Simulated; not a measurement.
# V_Sr (0) in a 54-atom cell of SrCl2 (Fm-3m)

How does the lattice of SrCl2 (Fm-3m) respond to V_Sr at charge 0, and which states lie at the filling edge? The model is a cell of 54 host atoms with 1 Sr taken out.

Calculated with an electronic-structure code; plane-wave PAW DFT, PBEsol; relaxation and single points of a defect supercell.

### Step 1. The starting structure

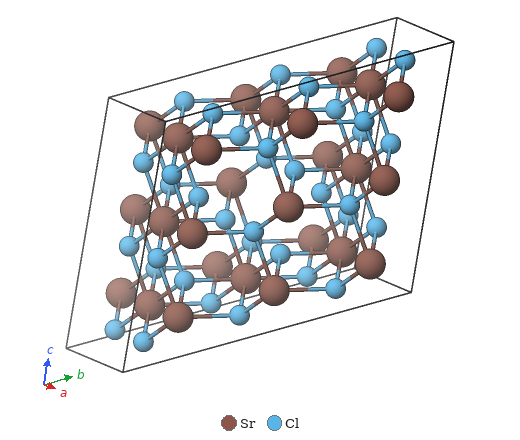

The cell as given, slightly off an axis (strontium brown, chlorine blue). Some periodic images of atoms are drawn too.

The cell holds 53 atoms: 17 Sr and 36 Cl. Cell: a = 9.769 Å, b = 14.653 Å, c = 14.653 Å, α = 60.0°, β = 60.0°, γ = 60.0°. It derives from SrCl2 (space group Fm-3m). Nearest the centre at fractional (0.500, 0.333, 0.667): Cl8 at 2.99 Å, Cl5 at 2.99 Å, Cl42 at 2.99 Å, Cl32 at 2.99 Å, Cl18 at 2.99 Å, Cl14 at 2.99 Å, Cl36 at 2.99 Å, Cl44 at 2.99 Å.

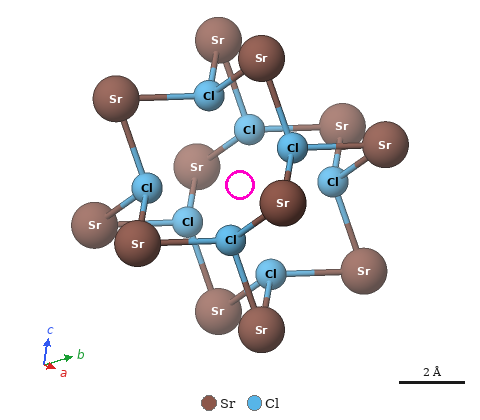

The atoms within 5 Å of the centre. A ring marks the centre wherever it is empty.

Coordinates:

```xyz
53
Lattice="0.0000 6.9077 6.9077 10.3615 0.0000 10.3615 10.3615 10.3615 0.0000" Properties=species:S:1:pos:R:3 pbc="T T T"
Sr    0.0000    0.0000    0.0000
Cl    5.1807    5.1807    5.1807
Cl    1.7269    1.7269    1.7269
Sr    3.4538    3.4538    0.0000
Cl    8.6346    8.6346    5.1807
Cl    5.1807    5.1807    1.7269
Sr    6.9077    6.9077    0.0000
Cl   12.0884   12.0884    5.1807
Cl    8.6346    8.6346    1.7269
Sr    3.4538    0.0000    3.4538
Cl    8.6346    5.1807    8.6346
Cl    5.1807    1.7269    5.1807
Sr    6.9077    3.4538    3.4538
Cl   12.0884    8.6346    8.6346
Cl    8.6346    5.1807    5.1807
Sr   10.3615    6.9077    3.4538
Cl   15.5422   12.0884    8.6346
Cl   12.0884    8.6346    5.1807
Sr    6.9077    0.0000    6.9077
Cl   12.0884    5.1807   12.0884
Cl    8.6346    1.7269    8.6346
Sr   10.3615    3.4538    6.9077
Cl   15.5422    8.6346   12.0884
Cl   12.0884    5.1807    8.6346
Sr   13.8153    6.9077    6.9077
Cl   18.9961   12.0884   12.0884
Cl   15.5422    8.6346    8.6346
Sr    0.0000    3.4538    3.4538
Cl    5.1807    8.6346    8.6346
Cl    1.7269    5.1807    5.1807
Sr    3.4538    6.9077    3.4538
Cl    8.6346   12.0884    8.6346
Cl    5.1807    8.6346    5.1807
Sr    6.9077   10.3615    3.4538
Cl   12.0884   15.5422    8.6346
Cl    8.6346   12.0884    5.1807
Sr    3.4538    3.4538    6.9077
Cl    8.6346    8.6346   12.0884
Cl    5.1807    5.1807    8.6346
Sr    6.9077    6.9077    6.9077
Cl   12.0884   12.0884   12.0884
Cl    8.6346    8.6346    8.6346
Cl   15.5422   15.5422   12.0884
Cl   12.0884   12.0884    8.6346
Sr    6.9077    3.4538   10.3615
Cl   12.0884    8.6346   15.5422
Cl    8.6346    5.1807   12.0884
Sr   10.3615    6.9077   10.3615
Cl   15.5422   12.0884   15.5422
Cl   12.0884    8.6346   12.0884
Sr   13.8153   10.3615   10.3615
Cl   18.9961   15.5422   15.5422
Cl   15.5422   12.0884   12.0884
```

The host's dielectric constants go in as inputs: 3.02 for the electrons alone, 7.80 with the ions, from a response run on this crystal (DFPT, PBEsol) at that run's own cell.

The cell's shortest repeat is 9.8 Å.

### Step 2. Relaxing the atoms, PBEsol

Random displacements of about 0.05 Å break the site symmetry at the start, so that the relaxation can reach a distorted minimum if there is one. Forces are taken at one point at (¼, ¼, ¼).

The input, q0.relax/input.yaml:

```yaml
crystal:
  lattice:
    - [0.0, 3.45382961, 3.45382961]
    - [3.45382961, 0.0, 3.45382961]
    - [3.45382961, 3.45382961, 0.0]
  atoms:
    - { symbol: Sr, position: [0.0, 0.0, 0.0] }
    - { symbol: Cl, position: [0.75, 0.75, 0.75] }
    - { symbol: Cl, position: [0.25, 0.25, 0.25] }
  supercell: [2, 3, 3]
  defects: [{ vacancy: 42 }]
basis:
  ecutwfc: 420
  xc_grid: 2
hamiltonian:
  xc: pbesol
kpoints:
  mp_grid: { grid: [1, 1, 1], shift: [0.25, 0.25, 0.25] }
scf:
  occupations: { method: fixed }
  max_iter: 100
output:
  forces: true
  charged_corrections: { epsilon: 3.02, static_epsilon: 7.8 }
relax:
  f_tol: 0.02
  max_steps: 80
  random_displacement: { amplitude: 0.05, seed: 9477 }
checkpoint:
  write: "../q0.relax.run"
  compress: false
  write_wavefunctions: true
  write_every: 100000
```

Command:

```
$ dft run input.yaml --threads 4 --pin off --max-ram 14131MiB --backend cpu --events-out ev --progress --plain --runs-dir out
```

Numbers of over 12 decimals in the logs are rounded to 6 here.

What it wrote:

```text
[... repeated set-up lines and file paths are left out, and long positions are rounded to six places ...]
Engine: dft, aarch64-unknown-linux-gnu
Pseudopotentials: kind: paw
Pseudopotential: Sr, paw, valence charge 10, recommended cutoff 420 eV (normal), Sr.paw
Pseudopotential: Cl, paw, valence charge 7, recommended cutoff 420 eV (normal), Cl.paw
Functional definition: PBEsol
  exchange = pbesol_x
  correlation = pbesol_c
Crystal: 53 atoms, lattice volume = 1483.219 Å³
Basis set: ecut = 420 eV, 29085 PW (Γ), exchange–correlation on 144×200×200 points (8 copies of the dense FFT grid, shifted against one another)
Bands: 264, of which v1, the nominal top of the filled ones, is band 211 counted from 1 (210 counted from 0)
Symmetry: 1 space group operations
k-points: 1
Non-local potential: Sr, projectors of the file, l = 0: 3, l = 1: 2, l = 2: 2
Non-local potential: Cl, projectors of the file, l = 0: 2, l = 1: 2, l = 2: 2
PAW form: soft (Blöchl's): semilocal exchange-correlation on the pseudo side does not see the compensation charge
PAW frozen core: Sr, regenerated for the run's functional, and the local potential with it (the file was generated under x = pbe(κ = 0.804, μ = 0.219515), c = pbe(β = 0.066725))
PAW frozen core: Cl, regenerated for the run's functional, and the local potential with it (the file was generated under x = pbe(κ = 0.804, μ = 0.219515), c = pbe(β = 0.066725))
PAW one-centre angular grid: Sr, 110 points (default); XC on 64 Gauss nodes
PAW one-centre angular grid: Cl, 110 points (default); XC on 64 Gauss nodes
Initial density: superposition of atomic densities (neutral atoms: chi_scale 0, normalization atom), corrected by the library's trained network
Initial wavefunctions: pseudopotential atomic-orbital guess
Functional: x = pbesol(κ = 0.804, μ = 0.123457), c = pbesol(β = 0.046)
SCF iter   1: F=—  HF=-97682.987072 eV  |F-HF|=—  |Δ(HF+E_count)|=         —  Δρ=9.42e-3  dr2=4.38e0  ethr=1.77e-3  ⟨swp⟩=6.0  Hψ=1050  notcnv=0  defer=51
preconditioner: auto → Resta (q_TF=auto, 2.213 Å⁻¹)  ε∞=2.8  [insulator: Δε(μ)=0.140 eV  Ē_g=13.967 eV  n_scr=280 (ndim 8)  ℏωp=19.0 eV  f_vac=0.096  ε∞_Penn≈2.8]
SCF iter   2: F=—  HF=-97682.676706 eV  |F-HF|=—  |Δ(HF+E_count)|=   3.10e-1  Δρ=1.18e-2  dr2=5.90e0  ethr=1.04e-3  ⟨swp⟩=3.0  Hψ=435  notcnv=0  defer=51
SCF iter   3: F=—  HF=-97682.339604 eV  |F-HF|=—  |Δ(HF+E_count)|=   3.37e-1  Δρ=8.76e-3  dr2=3.07e0  ethr=1.04e-3  ⟨swp⟩=2.0  Hψ=300  notcnv=0  defer=51
SCF iter   4: F=—  HF=-97682.324138 eV  |F-HF|=—  |Δ(HF+E_count)|=   1.55e-2  Δρ=9.86e-3  dr2=3.81e0  ethr=7.28e-4  ⟨swp⟩=2.0  Hψ=221  notcnv=0  defer=51
SCF iter   5: F=—  HF=-97682.155862 eV  |F-HF|=—  |Δ(HF+E_count)|=   1.68e-1  Δρ=7.94e-3  dr2=2.62e0  ethr=7.28e-4  ⟨swp⟩=1.0  Hψ=219  notcnv=0  defer=51
SCF iter   6: F=—  HF=-97682.099672 eV  |F-HF|=—  |Δ(HF+E_count)|=   5.62e-2  Δρ=6.30e-3  dr2=1.66e0  ethr=6.22e-4  ⟨swp⟩=1.0  Hψ=282  notcnv=0  defer=51
SCF iter   7: F=—  HF=-97682.052230 eV  |F-HF|=—  |Δ(HF+E_count)|=   4.74e-2  Δρ=2.26e-3  dr2=1.44e-1  ethr=3.94e-4  ⟨swp⟩=1.0  Hψ=219  notcnv=0  defer=50
SCF iter   8: F=—  HF=-97682.041864 eV  |F-HF|=—  |Δ(HF+E_count)|=   1.04e-2  Δρ=1.73e-3  dr2=9.66e-2  ethr=3.41e-5  ⟨swp⟩=5.0  Hψ=227  notcnv=0  defer=51
SCF iter   9: F=—  HF=-97682.038772 eV  |F-HF|=—  |Δ(HF+E_count)|=   3.09e-3  Δρ=1.39e-3  dr2=6.35e-2  ethr=2.29e-5  ⟨swp⟩=2.0  Hψ=230  notcnv=0  defer=51
SCF iter  10: F=—  HF=-97682.036042 eV  |F-HF|=—  |Δ(HF+E_count)|=   2.73e-3  Δρ=8.47e-4  dr2=2.76e-2  ethr=1.51e-5  ⟨swp⟩=2.0  Hψ=228  notcnv=0  defer=51
SCF iter  11: F=—  HF=-97682.036186 eV  |F-HF|=—  |Δ(HF+E_count)|=   1.44e-4  Δρ=6.62e-4  dr2=1.86e-2  ethr=6.53e-6  ⟨swp⟩=2.0  Hψ=220  notcnv=0  defer=51
SCF iter  12: F=—  HF=-97682.035802 eV  |F-HF|=—  |Δ(HF+E_count)|=   3.84e-4  Δρ=2.79e-4  dr2=2.24e-3  ethr=4.41e-6  ⟨swp⟩=1.0  Hψ=219  notcnv=0  defer=51
SCF iter  13: F=—  HF=-97682.036380 eV  |F-HF|=—  |Δ(HF+E_count)|=   5.77e-4  Δρ=1.51e-4  dr2=7.29e-4  ethr=5.31e-7  ⟨swp⟩=2.0  Hψ=277  notcnv=0  defer=51
SCF iter  14: F=—  HF=-97682.036514 eV  |F-HF|=—  |Δ(HF+E_count)|=   1.35e-4  Δρ=1.53e-4  dr2=9.68e-4  ethr=1.73e-7  ⟨swp⟩=2.0  Hψ=229  notcnv=0  defer=51
SCF iter  15: F=—  HF=-97682.036525 eV  |F-HF|=—  |Δ(HF+E_count)|=   1.11e-5  Δρ=6.74e-5  dr2=1.85e-4  ethr=1.73e-7  ⟨swp⟩=1.0  Hψ=219  notcnv=0  defer=51
SCF iter  16: F=—  HF=-97682.036538 eV  |F-HF|=—  |Δ(HF+E_count)|=   1.25e-5  Δρ=4.68e-5  dr2=8.78e-5  ethr=4.38e-8  ⟨swp⟩=1.0  Hψ=219  notcnv=0  defer=51
SCF iter  17: F=-97682.036558 eV  HF=-97682.036550 eV  |F-HF|=7.58e-6  |Δ(HF+E_count)|=   1.21e-5  Δρ=1.74e-5  dr2=8.27e-6  ethr=2.37e-9  ⟨swp⟩=3.0  Hψ=804  notcnv=0
SCF 1 converged in 17 iterations: F = -97682.036558 eV  dr2 = 8.27e-6
  greatest PAW one-centre occupation: 0.986 electrons in one spin orbital (limit 2), on the Sr atom at site 6 (counted from 0), in its partial waves of l = 0
relax step   1: F+E_penalty+E_count = -97682.03655759 eV  Δ(F+E_penalty+E_count) = +0.000e0 eV  max|allowed force component| = 4.054e-1 eV/Å  Δτ_max = 0.0000 Å  (17 SCF iters, dr2 threshold 1.00e-5 eV, accepted)
[... the SCF cycles and remarks between the steps are left out from here to the last step ...]
relax step   2: F+E_penalty+E_count = -97682.32132327 eV  Δ(F+E_penalty+E_count) = -2.848e-1 eV  max|allowed force component| = 1.041e-1 eV/Å  Δτ_max = 0.1074 Å  (12 SCF iters, dr2 threshold 1.03e-5 eV, accepted)
relax step   3: F+E_penalty+E_count = -97682.34940896 eV  Δ(F+E_penalty+E_count) = -2.809e-2 eV  max|allowed force component| = 2.178e-2 eV/Å  Δτ_max = 0.0420 Å  (13 SCF iters, dr2 threshold 6.78e-7 eV, accepted)
SCF iter   1: F=—  HF=-97682.352063 eV  |F-HF|=—  |Δ(HF+E_count)|=         —  Δρ=6.32e-4  dr2=1.71e-2  ethr=1.20e-5  ⟨swp⟩=5.0  Hψ=534  notcnv=0  defer=51
SCF iter   2: F=—  HF=-97682.360272 eV  |F-HF|=—  |Δ(HF+E_count)|=   8.21e-3  Δρ=2.08e-3  dr2=2.17e-1  ethr=4.05e-6  ⟨swp⟩=2.0  Hψ=398  notcnv=0  defer=51  recentre
SCF iter   3: F=—  HF=-97682.351206 eV  |F-HF|=—  |Δ(HF+E_count)|=   9.07e-3  Δρ=4.18e-4  dr2=7.06e-3  ethr=4.05e-6  ⟨swp⟩=2.0  Hψ=330  notcnv=0  defer=51
SCF iter   4: F=—  HF=-97682.350687 eV  |F-HF|=—  |Δ(HF+E_count)|=   5.19e-4  Δρ=2.27e-4  dr2=1.34e-3  ethr=1.67e-6  ⟨swp⟩=1.0  Hψ=219  notcnv=0  defer=51
SCF iter   5: F=—  HF=-97682.350406 eV  |F-HF|=—  |Δ(HF+E_count)|=   2.82e-4  Δρ=1.03e-4  dr2=3.01e-4  ethr=3.18e-7  ⟨swp⟩=3.0  Hψ=410  notcnv=0  defer=51
SCF iter   6: F=—  HF=-97682.350477 eV  |F-HF|=—  |Δ(HF+E_count)|=   7.17e-5  Δρ=5.42e-5  dr2=3.88e-5  ethr=7.14e-8  ⟨swp⟩=1.0  Hψ=219  notcnv=0  defer=48
SCF iter   7: F=—  HF=-97682.350785 eV  |F-HF|=—  |Δ(HF+E_count)|=   3.08e-4  Δρ=4.02e-5  dr2=3.87e-5  ethr=9.19e-9  ⟨swp⟩=3.0  Hψ=444  notcnv=0  defer=47
SCF iter   8: F=—  HF=-97682.350785 eV  |F-HF|=—  |Δ(HF+E_count)|=   2.75e-7  Δρ=1.41e-5  dr2=6.98e-6  ethr=9.18e-9  ⟨swp⟩=1.0  Hψ=219  notcnv=0  defer=47
SCF iter   9: F=—  HF=-97682.350786 eV  |F-HF|=—  |Δ(HF+E_count)|=   3.94e-7  Δρ=6.18e-6  dr2=6.30e-7  ethr=1.65e-9  ⟨swp⟩=2.0  Hψ=222  notcnv=0  defer=47
SCF iter  10: F=—  HF=-97682.350786 eV  |F-HF|=—  |Δ(HF+E_count)|=   3.07e-7  Δρ=3.76e-6  dr2=3.10e-7  ethr=1.49e-10  ⟨swp⟩=2.0  Hψ=333  notcnv=0  defer=47
SCF iter  11: F=—  HF=-97682.350786 eV  |F-HF|=—  |Δ(HF+E_count)|=   1.90e-7  Δρ=2.81e-6  dr2=2.39e-7  ethr=7.34e-11  ⟨swp⟩=2.0  Hψ=333  notcnv=0  defer=47
SCF iter  12: F=—  HF=-97682.350786 eV  |F-HF|=—  |Δ(HF+E_count)|=   6.71e-8  Δρ=1.55e-6  dr2=1.04e-7  ethr=5.67e-11  ⟨swp⟩=2.0  Hψ=321  notcnv=0  defer=47
SCF iter  13: F=-97682.350786 eV  HF=-97682.350786 eV  |F-HF|=1.40e-8  |Δ(HF+E_count)|=   2.55e-9  Δρ=9.41e-7  dr2=3.45e-8  ethr=2.37e-11  ⟨swp⟩=3.0  Hψ=658  notcnv=0
SCF 4 converged in 13 iterations: F = -97682.350786 eV  dr2 = 3.45e-8
relax step   4: F+E_penalty+E_count = -97682.35078610 eV  Δ(F+E_penalty+E_count) = -1.377e-3 eV  max|allowed force component| = 7.555e-3 eV/Å  Δτ_max = 0.0119 Å  (13 SCF iters, accepted)
NSCF: frozen V_eff on 1 k-points
the band table was solved once a step of the walk had ended and its energy, with any forces and stress, was formed, with the checks that follow a solve (1368 applications of the Hamiltonian). They found nothing against the state; [...]
SCF converged after 13 iterations
Free energy (F): -97682.350786 eV
Harris-Foulkes:  -97682.350786 eV  (|F-HF|=1.40e-8)
Internal energy: -97682.350786 eV  (E = F + TS)
E sigma→0 (E₀):  -97682.350786 eV
Fermi energy:    2.899000 eV
--- Per-component energies (eV) ---
  E_band       = -2570.444130
  E_kinetic    = 9970.329381
  E_local      = -21062.595711  (includes V_loc(G=0)·N_el)
  E_nonlocal   = 4498.144258
  E_hartree    = 5884.156242
  E_xc         = -6746.284597
  E_vxc        = -7132.269571  (∫ρ·V_xc dr)
  E_paw        = -68062.235042  (= ΣΔE_a)
  E_vpaw       = -612.369260  (= ΣTr[D̂ρ^β])
  E_aug_tail   = 0.003376  (compensation charges beyond the density's cutoff)
  E_ewald      = -22168.976155
  E_core_change = 5.107462  (= ΣΔE_core)
  E_smearing   = -0.000000  (= −TS)
  E_closure    = 0.000000  (closes the sum)
  Σ components = -97682.350786   (vs F -97682.350786, Δ=0.00e0)
--- Forces (eV/Å), atoms counted from 1 ---
  atom   1  Sr    -0.00553638     0.00755517    -0.00196459
  atom   2  Cl     0.00102551     0.00126981     0.00031020
  [... 2 atoms left out ...]
  atom   5  Cl    -0.00034386    -0.00127143     0.00023442
  [... 2 atoms left out ...]
  atom   8  Cl     0.00145081    -0.00223141     0.00191437
  [... 5 atoms left out ...]
  atom  14  Cl     0.00176511     0.00116934    -0.00083559
  [... 3 atoms left out ...]
  atom  18  Cl    -0.00273850     0.00022626    -0.00025874
  [... 13 atoms left out ...]
  atom  32  Cl    -0.00135061    -0.00142311     0.00132612
  [... 3 atoms left out ...]
  atom  36  Cl    -0.00201564     0.00075597    -0.00007994
  [... 5 atoms left out ...]
  atom  42  Cl    -0.00339201     0.00014799     0.00110290
  [... 1 atom left out ...]
  atom  44  Cl    -0.00254331     0.00138928    -0.00120905
  [... 3 atoms left out ...]
  atom  48  Sr    -0.00560190    -0.00196166     0.00023988
  [... 2 atoms left out ...]
  atom  51  Sr    -0.00134605     0.00187145    -0.00083941
  [... 2 atoms left out ...]
  max |Σ_I F_I| component: 6.84e-5 eV/Å
--- Band table (eV) ---
  k-point 0: bands = ["-29.7376", "-29.7336", "-29.7279", "-29.7269", [... 256 left out ...] "10.3498", "10.3511", "10.4218", "10.4563"]
--- Relaxed structure (4 steps of the walk, 4 accepted, 0 SCFs on fresh bases) ---
  F+E_penalty+E_count = -97682.35078610 eV   max|allowed force component| = 7.555e-3 eV/Å
  atoms:
    - { symbol: Sr, position: [-0.000355, -0.000368, 0.000585] }
    - { symbol: Cl, position: [0.374073, 0.249981, 0.250667] }
    [... 2 atoms left out ...]
    - { symbol: Cl, position: [0.370332, 0.247410, 0.580907] }
    [... 2 atoms left out ...]
    - { symbol: Cl, position: [0.371278, 0.248121, 0.923467] }
    [... 5 atoms left out ...]
    - { symbol: Cl, position: [0.371266, 0.589984, 0.581673] }
    [... 3 atoms left out ...]
    - { symbol: Cl, position: [0.114160, 0.418920, 0.752382] }
    [... 13 atoms left out ...]
    - { symbol: Cl, position: [0.885398, 0.247751, 0.581354] }
    [... 3 atoms left out ...]
    - { symbol: Cl, position: [0.628420, 0.076748, 0.751841] }
    [... 5 atoms left out ...]
    - { symbol: Cl, position: [0.628299, 0.418463, 0.410312] }
    [... 1 atom left out ...]
    - { symbol: Cl, position: [0.629398, 0.419310, 0.752735] }
    [... 3 atoms left out ...]
    - { symbol: Sr, position: [0.499812, 0.663660, 0.336654] }
    [... 2 atoms left out ...]
    - { symbol: Sr, position: [0.498275, 0.664849, 0.667578] }
    [... 2 atoms left out ...]
```

The job ended after 81 s (4 threads of Arm Neoverse V2, shared host; peak memory 2.3 GiB).

Relaxation path:

```tsv
step	energy less that of the first step (eV)	largest force component (eV/Å)
1	0.0000	0.4054
2	-0.2848	0.1041
3	-0.3129	0.0218
4	-0.3142	0.0076
```

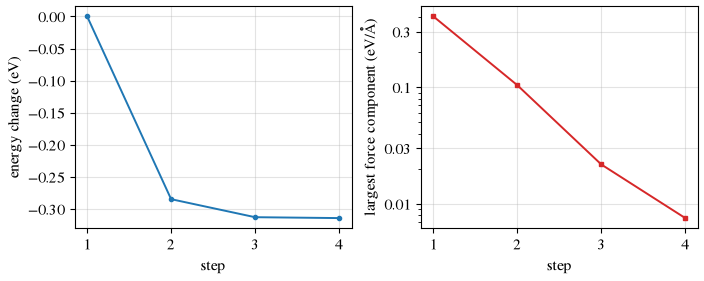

Energy and largest force along the relaxation.

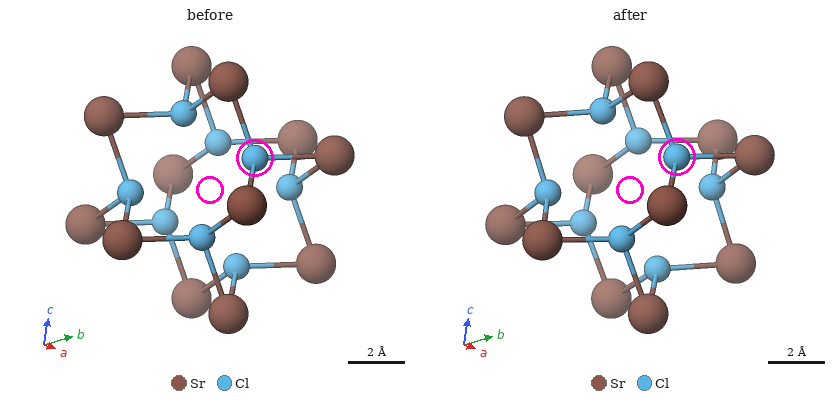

Before and after: the atoms that start within 5 Å of the centre. Cl44, which moves most, is ringed if it is among them. A ring with no atom in it marks the empty centre.

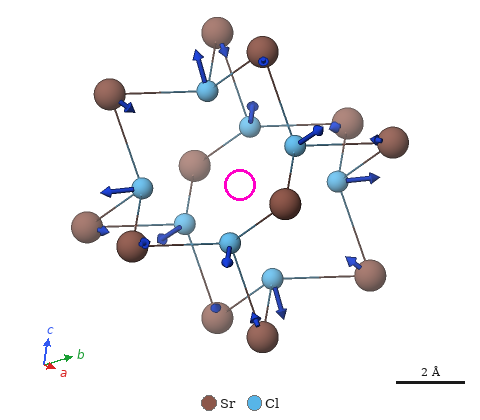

Displacements in the relaxation from the typed sites near the centre, exaggerated; the longest in the cell stands for 0.10 Å. A ring marks the centre wherever it is empty.

The atoms that moved most (Å, from the sites as typed, ahead of the random displacement):

```tsv
atom	dx	dy	dz	length
Cl44	0.055	0.058	0.059	0.099
Cl5	-0.053	-0.058	-0.058	0.098
Cl18	0.047	-0.050	-0.051	0.085
Cl32	-0.045	0.051	0.049	0.084
Cl8	0.050	0.045	-0.044	0.080
Cl14	0.050	-0.043	0.044	0.080
Cl36	-0.050	0.042	-0.044	0.079
Cl42	-0.048	-0.043	0.042	0.078
```

The largest force component ends at 0.0076 eV/Å, within the tolerance of 0.02 eV/Å. The energy fell by 0.31 eV, counted from the randomly displaced start.

The atoms nearest to the centre after the run:

```tsv
atom	distance (Å)
Cl42	3.067
Cl36	3.070
Cl14	3.071
Cl8	3.072
Cl32	3.074
Cl18	3.078
Cl5	3.088
Cl44	3.091
```

(Part 1 of 2 ends here.)

[Logs are printed without paths, hosts, clocks, repeated set-up lines and the standing remarks that a program may print on its own settings, such as how far it seeks lower states.]

[Hosts, paths, dates, database ids (printed as entryN), source tags and the programs' standing remarks are cut or masked in the printed files.]

[A defect's name tells the site on which it was built; relaxed atoms can leave that site.]

[For some hosts the program warned that the k-mesh of the response run may be too coarse for force constants and the static dielectric constant; such warnings are not shown here.]
